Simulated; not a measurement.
# MgB$_{2}$: what the fields show

Input file:

```
crystal:
  lattice:
    - [3.085, 0.0, 0.0]
    - [-1.5425, 2.6716883707, 0.0]
    - [0.0, 0.0, 3.523]
  atoms:
    - { symbol: Mg, position: [0.0, 0.0, 0.0] }
    - { symbol: B, position: [0.6666666667, 0.3333333333, 0.5] }
    - { symbol: B, position: [0.3333333333, 0.6666666667, 0.5] }
hamiltonian:
  xc: pbe
  pseudopotentials: { kind: paw }
kpoints:
  mp_grid: { grid: [10, 10, 8] }
scf:
  occupations: { method: gaussian, width: 0.017 }
output:
  forces: true
  stress: true
  eigenvalues: true
  write_density: true
  write_potential: true
  elf: true
  volumetric_format: npy
```

Run with:

```sh
dft run input.yaml --threads 2 --pin off --max-ram 5632MiB --backend cpu --events-out ev --progress --plain --runs-dir out
```

Below, planes, directions and counts refer to the conventional cell (a = 3.09 Å, b = 3.09 Å, c = 3.52 Å, α = 90.00°, β = 90.00°, γ = 120.00°).

Space group P6/mmm.

Method: Kohn-Sham DFT of a periodic cell, PBE, built-in PAW.

The density is the valence pseudo-density of a PAW calculation; it isn't the true density close to the nuclei.

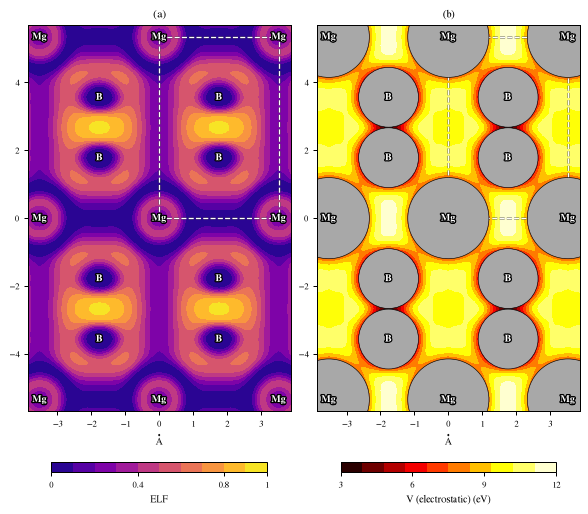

Figure 1. (a) ELF; (b) electrostatic potential (local pseudopotential plus Hartree) felt by an electron on the (110) plane of the conventional cell. Grey discs cover the atomic cores in the potential map.

**Interpret the plot.**

Atoms in the plane: Mg and B.
B–B (1.78 Å): the ELF peaks at about 0.90 between the atoms.
Mg–B (2.51 Å): the ELF peaks at about 0.60 in the valence shell of B, 0.9 Å from its nucleus, and is about 0.40 at the midpoint.
Outside the cores the potential energy rises away from the atoms and is highest about 1.7 Å from the nearest atoms; its zero is arbitrary.

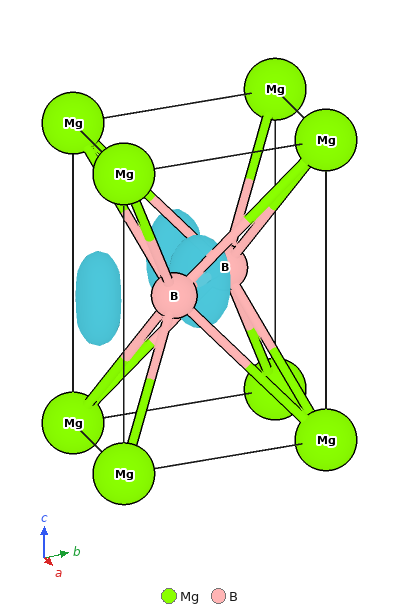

Figure 2. Isosurface of the ELF at 0.85 (cyan), seen slightly off an axis. Only the valence region is drawn (cores and ρ < 0.01 e/Å³ removed). Sticks mark near contacts.

**Where are the electrons localised?**

The ELF exceeds this value in three regions between bonded B–B atoms (shared pairs), counted in one cell of 3 atoms. Regions shared between cells count once.

The PBE single point behind this (3 atoms in its input) needed 1.3 s of wall time on 2 threads of Intel Xeon at 2.7 GHz, with a peak memory of 0.32 GiB. The host was shared, and the program was a development build.
